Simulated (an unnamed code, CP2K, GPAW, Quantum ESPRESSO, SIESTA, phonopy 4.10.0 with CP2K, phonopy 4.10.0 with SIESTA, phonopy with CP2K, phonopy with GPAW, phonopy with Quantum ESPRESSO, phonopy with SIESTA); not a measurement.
# Zr (Zirconium): modes at Γ in several programs, part 3 of 3

Aim: the zone-centre modes of Zr (Zirconium) from the forces on displaced atoms, in more than one program.

unnamed code; DFT PBE, scalar-relativistic, plane waves, PAW (first level; the others are named where they enter).

So far, highest optical zone-centre mode (no LO-TO term) (cm⁻¹): step 5 (reference phonons by linear response, PBE) 155; step 8 (from forces to phonons, Quantum ESPRESSO PBE (own cell)) 154; step 11 (force constants by phonopy, GPAW PBE) 154.

**14. From forces to phonons, SIESTA PBE DZP**

Level of this step: DFT PBE, numerical atomic orbitals (DZP), PseudoDojo norm-conserving pseudopotentials converted to PSML (phonopy 4.10.0 with SIESTA).

File phonons.py:

```python
import numpy as np
import phonopy

ph = phonopy.load('phonopy_disp.yaml', produce_fc=False, is_nac=False)
f = np.load('forces.npy')
ph.forces = f - f.mean(axis=1, keepdims=True)
ph.produce_force_constants()
ph.symmetrize_force_constants()
ph.run_qpoints([[0, 0, 0]])
print('THz', np.round(ph.qpoints.frequencies[0], 3))
ph.set_irreps([0, 0, 0], degeneracy_tolerance=0.05)
ph.show_irreps()
```

Run with:

```console
> python phonons.py
```

Log:

```text
THz [-0.     0.     0.     2.208  2.208  5.018]

-------------------------------
  Irreducible representations
-------------------------------
q-point: [0. 0. 0.]
Point group: 6/mmm
Point group at q-point: 6/mmm

Original rotation matrices:

     1         2         3         4         5         6
 --------  --------  --------  --------  --------  --------
  1  0  0  -1  0  0   1 -1  0  -1  1  0   0 -1  0   0  1  0
  0  1  0   0 -1  0   1  0  0  -1  0  0   1 -1  0  -1  1  0
  0  0  1   0  0 -1   0  0  1   0  0 -1   0  0  1   0  0 -1

     7         8         9        10        11        12
 --------  --------  --------  --------  --------  --------
[...]
13        14        15        16        17        18
 --------  --------  --------  --------  --------  --------
[...]
19        20        21        22        23        24
[...]
Transformation matrix:

 1.000  0.000  0.000
 0.000  1.000  0.000
 0.000  0.000  1.000

Rotation matrices after transformation matrix:

     E         i        C6        S3        C3        S6
[...]
C2        sgh       C3        S6        C6        S3
[...]
C2''       sgv       C2'       sgd      C2''       sgv
 --------  --------  --------  --------  --------  --------
[...]
C2'       sgd      C2''       sgv       C2'       sgd
 --------  --------  --------  --------  --------  --------
[...]
1  0  0  -1  0  0   1 -1  0  -1  1  0   0 -1  0   0  1  0
  0  0 -1   0  0  1   0  0 -1   0  0  1   0  0 -1   0  0  1

Character table:

  1 (  -0.000): Not found. Try adjusting tolerance value in IRREPS.
    ( 3,   0.0) ( 3, 180.0) ( 2,   0.0) ( 2, 180.0) ( 0,   0.0) ( 0,   0.0)
    ( 1, 180.0) ( 1,   0.0) ( 0,   0.0) ( 0,   0.0) ( 2,   0.0) ( 2, 180.0)
    ( 1, 180.0) ( 1,   0.0) ( 1, 180.0) ( 1,   0.0) ( 1, 180.0) ( 1,   0.0)
[...]
4 (   2.208): E2g
[...]
6 (   5.018): B1g
[...]
( 1, 180.0) ( 1, 180.0) ( 1,   0.0) ( 1,   0.0) ( 1, 180.0) ( 1, 180.0)
    ( 1,   0.0) ( 1,   0.0) ( 1, 180.0) ( 1, 180.0) ( 1,   0.0) ( 1,   0.0)
```

Numbers from this step:

- highest optical zone-centre mode (no LO-TO term): 167.4 cm⁻¹
- lowest optical zone-centre mode: 73.65 cm⁻¹

No LO-TO term; unit eigenvectors of the mass-weighted matrix. Modes at Γ:

| mode | frequency (cm⁻¹) |
| --- | --- |
| 1 | 0.0 |
| 2 | 0.0 |
| 3 | 0.0 |
| 4 | 73.6 |
| 5 | 73.6 |
| 6 | 167.4 |

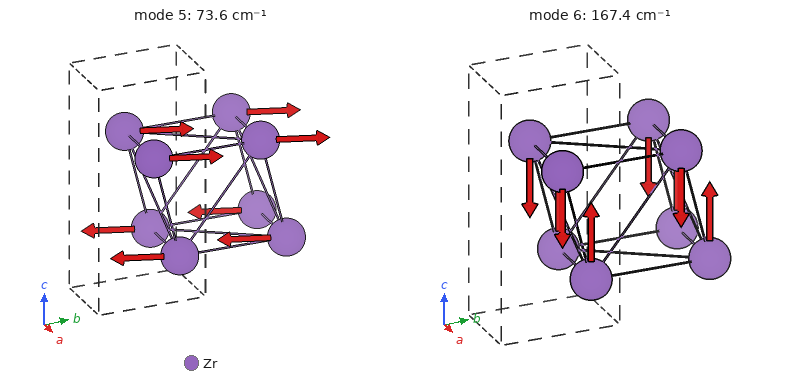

Displacement patterns of modes 5 and 6 at Γ; arrows are exaggerated. 2×2×1 cells are drawn.

The highest optical mode goes from 155 cm⁻¹ in the first level to 167 cm⁻¹ in the same cell.

**15. Side by side: unnamed-code PBE and SIESTA PBE DZP**

Modes are paired by rank here, not by symmetry.

Worked out from the results:

| Item | Value |
| --- | --- |
| root-mean-square difference | 7.72 cm⁻¹ |
| largest difference | 12.67 cm⁻¹ |

Mode numbers are those of the first run; the acoustic modes at Γ are left out. Frequencies side by side, by row:

| q (reciprocal lattice) | mode | unnamed-code PBE (cm⁻¹) | SIESTA PBE DZP (cm⁻¹) |
| --- | --- | --- | --- |
| 0 0 0 | 4 | 70.63 | 73.65 |
| 0 0 0 | 5 | 70.63 | 73.65 |
| 0 0 0 | 6 | 154.7 | 167.4 |

The largest difference on the solved modes is 12.7 cm⁻¹, 8.2 % of the first level's highest frequency, between 155 and 167 cm⁻¹ as paired by rank.

**16. Forces on displaced atoms, CP2K GFN1-xTB**

Extended tight binding keeps a minimal basis and fitted matrix elements, to save cost against DFT; its parameters were fitted to molecules.

This step: GFN1-xTB tight binding, periodic (CP2K 2026.2).

File forces.py:

```python
import os
import numpy as np
from ase.io import read, write
from ase.calculators.cp2k import CP2K
from glob import glob

INP = '''&FORCE_EVAL
 &DFT
  &QS
   METHOD xTB
   EPS_DEFAULT 1E-12
   &XTB
    GFN_TYPE 1
    DO_EWALD T
    CHECK_ATOMIC_CHARGES F
   &END
  &END
  &POISSON
   &EWALD
    EWALD_TYPE SPME
    ALPHA 1.0
    GMAX 75
   &END
  &END
  &KPOINTS
   SCHEME MONKHORST-PACK 15 15 8
   GAMMA_CENTERED T
  &END
  &SCF
   EPS_SCF 1E-6
   SCF_GUESS ATOMIC
   ADDED_MOS 8
   &DIAGONALIZATION
   &END
   &MIXING
    METHOD BROYDEN_MIXING
    ALPHA 0.2
    NBUFFER 10
   &END
   &SMEAR
    METHOD FERMI_DIRAC
    ELECTRONIC_TEMPERATURE 1160
   &END
  &END
 &END
&END'''

def calculator(label):
    return CP2K(command='mpirun -n 4 cp2k.psmp -s', label=label, xc=None, basis_set=None, basis_set_file=None, potential_file=None,
                pseudo_potential=None, cutoff=None, max_scf=200, poisson_solver=None, stress_tensor=False, print_level='MEDIUM', inp=INP)

forces = []
for name in sorted(glob('POSCAR-*')):
    atoms = read(name, format='vasp')
    atoms.calc = calculator(name.replace('POSCAR', 'disp'))
    forces.append(atoms.get_forces())
    print(name, 'energy', round(atoms.get_potential_energy(), 6), 'eV  largest force', round(float(abs(forces[-1]).max()), 5), 'eV/A', flush=True)
    atoms.calc.close()
np.save('forces.npy', np.array(forces))
```

File POSCAR:

```
Zr
 1.0000000000000000
     3.2317805790864385   -0.0000000000288585    0.0000000000000000
    -1.6158902895182270    2.7988040809604691    0.0000000000000000
     0.0000000000000000    0.0000000000000000    5.1701785467040864
 Zr 
   2
Direct
  0.3333333333333333  0.6666666666666666  0.2500000000000000
  0.6666666666666665  0.3333333333333333  0.7500000000000000
```

File displace.py:

```python
import phonopy
from phonopy.interface.calculator import read_crystal_structure, write_supercells_with_displacements

cell, info = read_crystal_structure('POSCAR', interface_mode='vasp')
ph = phonopy.Phonopy(cell, supercell_matrix=[1, 1, 1], primitive_matrix='P')
ph.generate_displacements(distance=0.03)
write_supercells_with_displacements('vasp', ph.supercell, ph.supercells_with_displacements)
ph.save('phonopy_disp.yaml')
print(len(ph.supercells_with_displacements), 'displaced supercells of', len(ph.supercell), 'atoms')
```

Run with:

```console
> python displace.py
> python forces.py
```

Log:

```text
POSCAR-001 energy -80.396273 eV  largest force 0.28942 eV/A
```

Hardware: 4 MPI ranks of Intel Xeon Platinum 8488C (Sapphire Rapids), shared host.

Worked out from the results:

* net force left over, by displaced cell: 0 eV/Å

The largest force component is 0.29 eV/Å.

**17. Force constants by phonopy, CP2K GFN1-xTB**

phonons.py is that of step 14.

Run with:

```console
> python phonons.py
```

Log:

```text
THz [0.    0.    0.    3.398 3.398 7.808]

-------------------------------
  Irreducible representations
-------------------------------
q-point: [0. 0. 0.]
Point group: 6/mmm
Point group at q-point: 6/mmm

Original rotation matrices:

     1         2         3         4         5         6
 --------  --------  --------  --------  --------  --------
  1  0  0  -1  0  0   1 -1  0  -1  1  0   0 -1  0   0  1  0
  0  1  0   0 -1  0   1  0  0  -1  0  0   1 -1  0  -1  1  0
  0  0  1   0  0 -1   0  0  1   0  0 -1   0  0  1   0  0 -1

     7         8         9        10        11        12
 --------  --------  --------  --------  --------  --------
[...]
13        14        15        16        17        18
 --------  --------  --------  --------  --------  --------
[...]
19        20        21        22        23        24
[...]
Transformation matrix:

 1.000  0.000  0.000
 0.000  1.000  0.000
 0.000  0.000  1.000

Rotation matrices after transformation matrix:

     E         i        C6        S3        C3        S6
[...]
C2        sgh       C3        S6        C6        S3
[...]
C2''       sgv       C2'       sgd      C2''       sgv
 --------  --------  --------  --------  --------  --------
[...]
C2'       sgd      C2''       sgv       C2'       sgd
 --------  --------  --------  --------  --------  --------
[...]
1  0  0  -1  0  0   1 -1  0  -1  1  0   0 -1  0   0  1  0
  0  0 -1   0  0  1   0  0 -1   0  0  1   0  0 -1   0  0  1

Character table:

  1 (  -0.000): Not found. Try adjusting tolerance value in IRREPS.
    ( 3,   0.0) ( 3, 180.0) ( 2,   0.0) ( 2, 180.0) ( 0,   0.0) ( 0,   0.0)
    ( 1, 180.0) ( 1,   0.0) ( 0,   0.0) ( 0,   0.0) ( 2,   0.0) ( 2, 180.0)
    ( 1, 180.0) ( 1,   0.0) ( 1, 180.0) ( 1,   0.0) ( 1, 180.0) ( 1,   0.0)
[...]
4 (   3.398): E2g
[...]
6 (   7.808): B1g
[...]
( 1, 180.0) ( 1, 180.0) ( 1,   0.0) ( 1,   0.0) ( 1, 180.0) ( 1, 180.0)
    ( 1,   0.0) ( 1,   0.0) ( 1, 180.0) ( 1, 180.0) ( 1,   0.0) ( 1,   0.0)
```

Worked out from the results:

* highest optical zone-centre mode (no LO-TO term): 260.4 cm⁻¹
* lowest optical zone-centre mode: 113.3 cm⁻¹

No LO-TO term; unit eigenvectors of the mass-weighted matrix. Modes at Γ:

| mode | frequency (cm⁻¹) |
| --- | --- |
| 1 | 0.0 |
| 2 | 0.0 |
| 3 | 0.0 |
| 4 | 113.3 |
| 5 | 113.3 |
| 6 | 260.4 |

The highest optical mode goes from 155 cm⁻¹ in the first level to 260 cm⁻¹ in the same cell, which was relaxed with PBE and not with GFN1-xTB.

**18. Side by side: unnamed-code PBE and CP2K GFN1-xTB**

Modes are paired by rank here, not by symmetry.

Worked out from the results:

```yaml
root_mean_square_difference: 70.29 cm⁻¹
largest_difference: 105.7 cm⁻¹
```

Mode numbers are those of the first run; the acoustic modes at Γ are left out. Frequencies side by side, by row:

| q (reciprocal lattice) | mode | unnamed-code PBE (cm⁻¹) | CP2K GFN1-xTB (cm⁻¹) |
| --- | --- | --- | --- |
| 0 0 0 | 4 | 70.63 | 113.3 |
| 0 0 0 | 5 | 70.63 | 113.3 |
| 0 0 0 | 6 | 154.7 | 260.4 |

The largest difference on the solved modes is 105.7 cm⁻¹, 68 % of the first level's highest frequency, between 155 and 260 cm⁻¹ as paired by rank.

**19. All levels side by side**

Results are set side by side.

Optical modes at the zone centre, no LO-TO term. Levels:

| level | volume (Å³/atom) | highest (cm⁻¹) | median (cm⁻¹) | lowest optical (cm⁻¹) | imaginary modes | CPU time (s) |
| --- | --- | --- | --- | --- | --- | --- |
| unnamed-code PBE | 23.38 | 154.7 | 70.6 | 70.6 | 0 | 47.2 |
| Quantum ESPRESSO PBE GBRV ultrasoft 40 (own cell) | 23.39 | 154.3 | 70.5 | 70.5 | 0 | – |
| GPAW PBE 500 | 23.38 | 153.9 | 71.1 | 71.1 | 0 | – |
| SIESTA PBE DZP | 23.38 | 167.4 | 73.7 | 73.7 | 0 | – |
| CP2K GFN1-xTB | 23.38 | 260.4 | 113.3 | 113.3 | 0 | – |

The highest mode spans 153.9 to 260.4 cm⁻¹ over the rows.

**20. Results**

| Item | Value |
| --- | --- |
| space group after relaxation | P6_3/mmc |
| volume per atom | 23.4 Å³ |
| highest and lowest optical mode, unnamed-code PBE | 155 and 71 cm⁻¹ |
| highest and lowest optical mode, Quantum ESPRESSO PBE GBRV ultrasoft 40 (own cell) | 154 and 70 cm⁻¹ |
| highest and lowest optical mode, GPAW PBE 500 | 154 and 71 cm⁻¹ |
| highest and lowest optical mode, SIESTA PBE DZP | 167 and 74 cm⁻¹ |
| highest and lowest optical mode, CP2K GFN1-xTB | 260 and 113 cm⁻¹ |
| highest optical zone-centre mode (no LO-TO term) (first level) | 154.7 cm⁻¹ |

With unnamed-code PBE the optical modes of Zr (Zirconium) at the zone centre run from 71 to 155 cm⁻¹, so it is stable at Γ. In the first level's cell, GPAW PBE 500 misses unnamed-code PBE by 0.39 %, and CP2K GFN1-xTB, the farthest, misses it by 45 % of its highest frequency (root mean square). Each in its own relaxed cell, Quantum ESPRESSO PBE GBRV ultrasoft 40 misses unnamed-code PBE by 0.18 % of its highest frequency (root mean square). Of the further levels Quantum ESPRESSO PBE GBRV ultrasoft 40 (own cell) and GPAW PBE 500 stand closest, 0.34 % apart by the same measure. Where modes are paired by rank, a crossing of modes can hide larger changes than these shares show. No row of the table has an imaginary mode at the zone centre; other wavevectors were not solved. Fitted and semiempirical models are trusted only near the systems that they were fitted to. These are harmonic frequencies at zero temperature: anharmonic shifts and linewidths and thermal expansion are left out. In a metal the frequencies hang on the k mesh and the smearing, most of all near Kohn anomalies. The electrons are smeared by 0.0999611 and 0.1 eV in the forces, which acts like an electron temperature; in a metal or semimetal, modes can move by several per cent with it and with the k mesh.

[Host names and launcher messages were left out of these logs when they were recorded.]

[Logs are printed without paths, hosts, clocks, repeated set-up lines and the standing remarks that a program may print on its own settings, such as how far it seeks lower states.]

[Hosts, paths, dates, database ids (printed as entryN), source tags and the programs' standing remarks are cut or masked in the printed files.]

[This study's Quantum ESPRESSO runs used version 7.5.]
